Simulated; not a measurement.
## Run report: Al₂Cu₆Cl, single-point calculation (part 1 of 2)

The run: single-point calculation of Al₂Cu₆Cl (slab, 9 atoms in the cell). Method and program: DFT PBE+D3(BJ), scalar-relativistic, plane waves, PAW, PAW set soft_1, no spin polarisation.

The structure derives from a Materials Project entry. Figures and captions count atoms from 1; the log counts them from 0 in places.

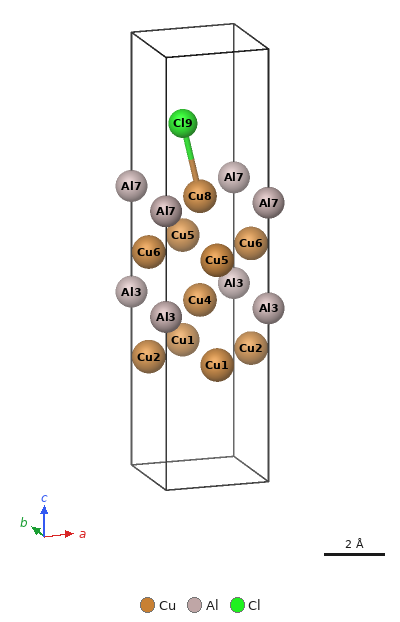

Figure 1. The structure (ball-and-stick view of the cell of the calculation, with the vacuum cut short, seen slightly off an axis; atoms are numbered from 1 in the order of the input). An atom can appear more than once, as a periodic image.

## Input
```yaml
crystal:
  lattice:
    - [3.6239330429, 0.0, 0.0]
    - [0.0, 3.6239330429, 0.0]
    - [0.0, 0.0, 22.8658970397]
  atoms:
    - { symbol: Cu, position: [0.5, 0.0, 0.1749330014] }
    - { symbol: Cu, position: [0.0, 0.5, 0.1749330014] }
    - { symbol: Al, position: [0.0, 0.0, 0.254176187] }
    - { symbol: Cu, position: [0.5, 0.5, 0.254176187] }
    - { symbol: Cu, position: [0.5, 0.0, 0.3332094758] }
    - { symbol: Cu, position: [0.0, 0.5, 0.3332094758] }
    - { symbol: Al, position: [0.0, 0.0, 0.4139744451] }
    - { symbol: Cu, position: [0.5, 0.5, 0.4111126144] }
    - { symbol: Cl, position: [0.3333333333, 0.5, 0.523307571] }
basis:
  ecutwfc: 420
kpoints:
  mp_grid: { grid: [7, 7, 1] }
hamiltonian:
  xc: pbe
  pseudopotentials: { kind: paw, paw: { folder: soft_1 } }
  dispersion: d3bj
scf:
  occupations: { method: gaussian, width: 0.1 }
output:
  forces: true
  eigenvalues: true
  write_density: true
  write_potential: true
  elf: true
  volumetric_format: npy
efield:
  axis: 3
  dipole_correction: true
  ramp_width: 0.04
```

Hardware: 1 thread of Arm Neoverse N1, 98 GiB of memory available, shared host.

Command:
```bash
dft run input.yaml --threads 1 --pin off --max-ram 3072MiB --backend cpu --events-out ev --progress --plain --runs-dir out
```

## Output
```
Engine: dft, aarch64-unknown-linux-gnu
Pseudopotentials: kind: paw
Pseudopotential: Cu, paw, valence charge 19, recommended cutoff 420 eV (normal), [file]
Pseudopotential: Al, paw, valence charge 3, recommended cutoff 420 eV (normal), [file]
Pseudopotential: Cl, paw, valence charge 7, recommended cutoff 420 eV (normal), [file]
Functional definition: PBE
  parameter kappa = 0.804
  parameter beta = 0.06672455060314922
  exchange = pbe_x(kappa = kappa, mu = beta*pi^2/3)
  correlation = pbe_c(beta = beta)
Crystal: 9 atoms, lattice volume = 300.295 Å³
Basis set: ecut = 420 eV, 5821 PW (Γ), exchange–correlation on 50×50×320 points (8 copies of the dense FFT grid, shifted against one another)
Bands: 77, of which v1, the nominal top of the filled ones, is band 64 counted from 1 (63 counted from 0)
Symmetry: 2 space group operations
Space group: Pm (ITA 6), of the structure as read, at distance tolerance 6.7e-5 Å
k-points: 16 of 49 (time reversal used)
Non-local potential: Cu, projectors of the file, l = 0: 3, l = 1: 2, l = 2: 3, l = 3: 1
Non-local potential: Al, projectors of the file, l = 0: 2, l = 1: 2, l = 2: 1
Non-local potential: Cl, projectors of the file, l = 0: 2, l = 1: 2, l = 2: 1
PAW form: soft (Blöchl's): semilocal exchange-correlation on the pseudo side does not see the compensation charge
PAW one-centre angular grid: Cu, 590 points (default); XC on 64 Gauss nodes
PAW one-centre angular grid: Al, 110 points (default); XC on 64 Gauss nodes
PAW one-centre angular grid: Cl, 110 points (default); XC on 64 Gauss nodes
Initial density: superposition of atomic densities (neutral atoms: chi_scale 0, normalization atom)
Initial wavefunctions: pseudopotential atomic-orbital guess
Functional: x = pbe(κ = 0.804, μ = 0.2195149727645171), c = pbe(β = 0.06672455060314922)
SCF iter   1: F=—  HF=-41917.394594 eV  |F-HF|=—  |Δ(HF+E_count)|=         —  Δρ=1.66e-1  dr2=6.22e1  ethr=3.10e-3  p=-0.000 e·Å  D=-2.38e-6 V/Å  ΔV_dip=0.00 eV  dr2_dipole=5.08e0  V_vac-E_F(+/−)=4.81/4.81 eV  ⟨swp⟩=12.2  Hψ=6915  notcnv=0  defer=31
efield: sawtooth ramp at fractional position 0.8291 (placed from the atoms, in the widest stretch of the axis that holds none; the zero of the levels goes with the place), width 0.0400; the density the first Hamiltonian is built on has a dipole p = -0.000 e·Å; the dipole correction subtracts the counter field D = -2.38e-6 V/Å, which shifts the + side's vacuum level by +0.00 eV against the − side's; the planar-averaged density in the ramp window peaks in size at 4.4e-5 e/Å³
preconditioner: auto → LDOS  [metal: Δε(μ)=0.046 eV  Ē_g=7.215 eV  σ=0.100 eV  W_gap=0.25  n_scr=60 (ndim 8)  ℏωp=19.0 eV  f_vac=0.541  D(μ)=6.26/eV (n_scr^D=42)  β→1.0]
SCF iter   2: F=—  HF=-41928.437422 eV  |F-HF|=—  |Δ(HF+E_count)|=    1.10e1  Δρ=1.94e-1  dr2=7.14e1  ethr=3.10e-3  p=-0.122 e·Å  D=-7.36e-2 V/Å  ΔV_dip=1.68 eV  dr2_dipole=3.53e0  V_vac-E_F(+/−)=5.03/3.36 eV  ⟨swp⟩=4.1  Hψ=3537  notcnv=0  defer=107
SCF iter   3: F=—  HF=-41910.119559 eV  |F-HF|=—  |Δ(HF+E_count)|=    1.83e1  Δρ=5.82e-2  dr2=9.09e0  ethr=3.10e-3  p=-0.128 e·Å  D=-7.74e-2 V/Å  ΔV_dip=1.77 eV  dr2_dipole=1.58e0  V_vac-E_F(+/−)=6.04/4.27 eV  ⟨swp⟩=3.2  Hψ=3169  notcnv=0  defer=117
SCF iter   4: F=—  HF=-41909.060831 eV  |F-HF|=—  |Δ(HF+E_count)|=    1.06e0  Δρ=3.36e-2  dr2=2.67e0  ethr=3.10e-3  p=-0.192 e·Å  D=-1.16e-1 V/Å  ΔV_dip=2.64 eV  dr2_dipole=3.11e-1  V_vac-E_F(+/−)=6.94/4.30 eV  ⟨swp⟩=2.2  Hψ=2304  notcnv=0  defer=116
SCF iter   5: F=—  HF=-41908.712468 eV  |F-HF|=—  |Δ(HF+E_count)|=   3.48e-1  Δρ=1.30e-2  dr2=5.31e-1  ethr=2.10e-3  p=-0.189 e·Å  D=-1.14e-1 V/Å  ΔV_dip=2.61 eV  dr2_dipole=9.40e-2  V_vac-E_F(+/−)=7.12/4.51 eV  ⟨swp⟩=2.0  Hψ=2050  notcnv=0  defer=118
SCF iter   6: F=—  HF=-41908.669880 eV  |F-HF|=—  |Δ(HF+E_count)|=   4.26e-2  Δρ=4.99e-3  dr2=6.30e-2  ethr=4.18e-4  p=-0.209 e·Å  D=-1.26e-1 V/Å  ΔV_dip=2.88 eV  dr2_dipole=1.80e-3  V_vac-E_F(+/−)=7.39/4.51 eV  ⟨swp⟩=2.0  Hψ=1810  notcnv=0  defer=118
SCF iter   7: F=—  HF=-41908.665165 eV  |F-HF|=—  |Δ(HF+E_count)|=   4.72e-3  Δρ=1.76e-3  dr2=1.52e-2  ethr=4.96e-5  p=-0.211 e·Å  D=-1.27e-1 V/Å  ΔV_dip=2.91 eV  dr2_dipole=2.04e-4  V_vac-E_F(+/−)=7.42/4.52 eV  ⟨swp⟩=2.0  Hψ=1798  notcnv=0  defer=120
SCF iter   8: F=—  HF=-41908.665564 eV  |F-HF|=—  |Δ(HF+E_count)|=   3.99e-4  Δρ=1.24e-3  dr2=6.05e-3  ethr=1.20e-5  p=-0.206 e·Å  D=-1.24e-1 V/Å  ΔV_dip=2.84 eV  dr2_dipole=1.28e-3  V_vac-E_F(+/−)=7.37/4.53 eV  ⟨swp⟩=2.0  Hψ=1709  notcnv=0  defer=120
SCF iter   9: F=—  HF=-41908.665346 eV  |F-HF|=—  |Δ(HF+E_count)|=   2.18e-4  Δρ=4.96e-4  dr2=9.57e-4  ethr=4.77e-6  p=-0.207 e·Å  D=-1.25e-1 V/Å  ΔV_dip=2.85 eV  dr2_dipole=3.11e-5  V_vac-E_F(+/−)=7.38/4.54 eV  ⟨swp⟩=1.6  Hψ=1358  notcnv=0  defer=120
SCF iter  10: F=—  HF=-41908.665378 eV  |F-HF|=—  |Δ(HF+E_count)|=   3.20e-5  Δρ=1.65e-4  dr2=1.11e-4  ethr=7.53e-7  p=-0.206 e·Å  D=-1.24e-1 V/Å  ΔV_dip=2.83 eV  dr2_dipole=6.42e-6  V_vac-E_F(+/−)=7.38/4.54 eV  ⟨swp⟩=2.1  Hψ=1664  notcnv=0  defer=120
SCF iter  11: F=—  HF=-41908.665380 eV  |F-HF|=—  |Δ(HF+E_count)|=   2.12e-6  Δρ=5.91e-5  dr2=1.60e-5  ethr=8.74e-8  p=-0.205 e·Å  D=-1.24e-1 V/Å  ΔV_dip=2.83 eV  dr2_dipole=2.04e-9  V_vac-E_F(+/−)=7.38/4.55 eV  ⟨swp⟩=2.0  Hψ=1674  notcnv=0  defer=120
SCF iter  12: F=—  HF=-41908.665094 eV  |F-HF|=—  |Δ(HF+E_count)|=   2.86e-4  Δρ=2.68e-5  dr2=3.00e-6  ethr=1.26e-8  p=-0.205 e·Å  D=-1.24e-1 V/Å  ΔV_dip=2.83 eV  dr2_dipole=1.07e-8  V_vac-E_F(+/−)=7.38/4.55 eV  ⟨swp⟩=2.1  Hψ=1730  notcnv=0  defer=120
SCF iter  13: F=—  HF=-41908.665095 eV  |F-HF|=—  |Δ(HF+E_count)|=   1.82e-6  Δρ=1.55e-5  dr2=5.02e-7  ethr=2.36e-9  p=-0.205 e·Å  D=-1.24e-1 V/Å  ΔV_dip=2.83 eV  dr2_dipole=6.34e-10  V_vac-E_F(+/−)=7.38/4.55 eV  ⟨swp⟩=2.0  Hψ=1603  notcnv=0  defer=120
SCF iter  14: F=-41908.665096 eV  HF=-41908.665096 eV  |F-HF|=1.28e-7  |Δ(HF+E_count)|=   5.24e-7  Δρ=6.04e-6  dr2=6.97e-8  ethr=7.87e-11  p=-0.205 e·Å  D=-1.24e-1 V/Å  ΔV_dip=2.83 eV  dr2_dipole=6.41e-10  V_vac-E_F(+/−)=7.38/4.55 eV  ⟨swp⟩=22.1  Hψ=12346  notcnv=0
SCF 1 converged in 14 iterations: F = -41908.665096 eV  dr2 = 6.97e-8
  greatest PAW one-centre occupation: 1.000 electrons in one spin orbital (limit 2), on the Cu atom at site 1 (counted from 0), in its partial waves of l = 0
```

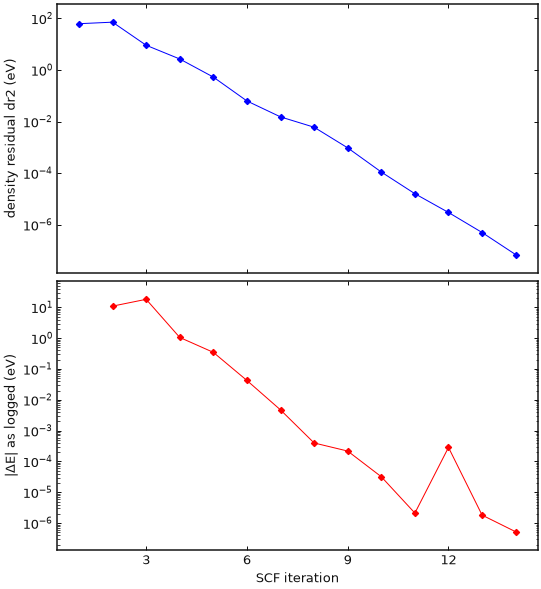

Figure 2. Convergence of the self-consistent field: density residual dr2 and size of the energy change against the SCF iteration. The residual falls almost steadily, with no more than small rises.

```
WARN: The output density's exchange-correlation potential varies sharply where the density is thin. Do not read a vacuum level from v_tot or v_xc, or from such a field of the output density. On a cell that repeats whose density bears no net charge and no dipole along the vacuum's axis use v_es (v_loc + v_h of the components); under efield.dipole_correction with no amplitude use v_es + v_field, which holds any external_charges[].barrier, or the levels of the report's work_function block, which leave it out; under a non-zero efield.amplitude the vacuum is tilted and has no level; on a cell that repeats and bears such a dipole with no correction it is tilted too, and efield.dipole_correction with no amplitude gives each side of its ramp a level where efield: is served; in a cell that repeats whose density bears a net charge (total_charge, or a fill off its count) it is curved and has none; of a slab under crystal.periodic whose density bears no net charge use v_es, which has a level on each side, short of where the two are joined; of another it falls or rises all the way out and has none; of a slab beside external_charges read slab_vacuum_level instead, which it has where they leave it neutral. The grid or the basis barely resolves most such structure, and the values can differ between equally converged runs; as a rule a tighter scf.convergence.dr2_threshold does not remove it. Where the density itself ripples (under the LDA too) a higher basis.ecutwfc lessens it. The files hold the spikes' plane waves up to the density's cutoff. Files: v_tot_of_output_density and the like, and their columns of v_z.tsv (output.write_potential); v_xc_of_output_density and the like, and their columns of v_comp_z.tsv (output.write_potential_components). Measured: with its Gaussian average of σ = 0.25 Å subtracted twice, the exchange-correlation potential is over 0.1 eV at 4 of the grid points where the equally averaged density (valence and model cores) is under 1e-3 e/Å³, and 0.172 eV at the most among them, at an averaged density of 7.9e-4 e/Å³. The input density's (outcome.potential() and, of a run that writes arrays, v_tot and v_xc) is over 0.1 eV, so measured, at 958 points of its own thin density, 0.191 eV at the most. See output.write_potential in the manual, Limitations
SCF converged after 14 iterations
Free energy (F): -41908.665096 eV
Harris-Foulkes:  -41908.665096 eV  (|F-HF|=1.28e-7)
Internal energy: -41908.637177 eV  (E = F + TS)
E sigma→0 (E₀):  -41908.651137 eV
Entropy (-TS):   -0.027919 eV (-3.102 meV/atom)
Fermi energy:    1.464711 eV
Dipole field:    D = -0.123650 V/Å  (p = -0.205202 e·Å, saw-weighted, corrected)
Work function:   Φ+ = 7.3789 eV   Φ− = 4.5515 eV
Levels:          The Fermi level and band energies are counted from a zero that moves with the ramp; work functions are not
--- Per-component energies (eV) ---
  E_band       = -3973.649155
  E_kinetic    = 1766.099617
  E_local      = -211509.831471  (includes V_loc(G=0)·N_el)
  E_nonlocal   = 5386.930582
  E_hartree    = 102781.924857
  E_xc         = -594.678136
  E_vxc        = -706.348372  (∫ρ·V_xc dr)
  E_paw        = -12486.047729  (= ΣΔE_a)
  E_vpaw       = -4455.444770  (= ΣTr[D̂ρ^β])
  E_aug_tail   = 0.005993  (compensation charges beyond the density's cutoff)
  E_efield     = 0.012687  (sawtooth field / dipole correction)
  E_vefield    = -18.976709  (∫n·V_field dr)
  E_ewald      = 72750.274356
  E_disp       = -3.327932  (pairwise vdW)
  E_smearing   = -0.027919  (= −TS)
  E_closure    = -0.000000  (closes the sum)
  Σ components = -41908.665096   (vs F -41908.665096, Δ=0.00e0)
```
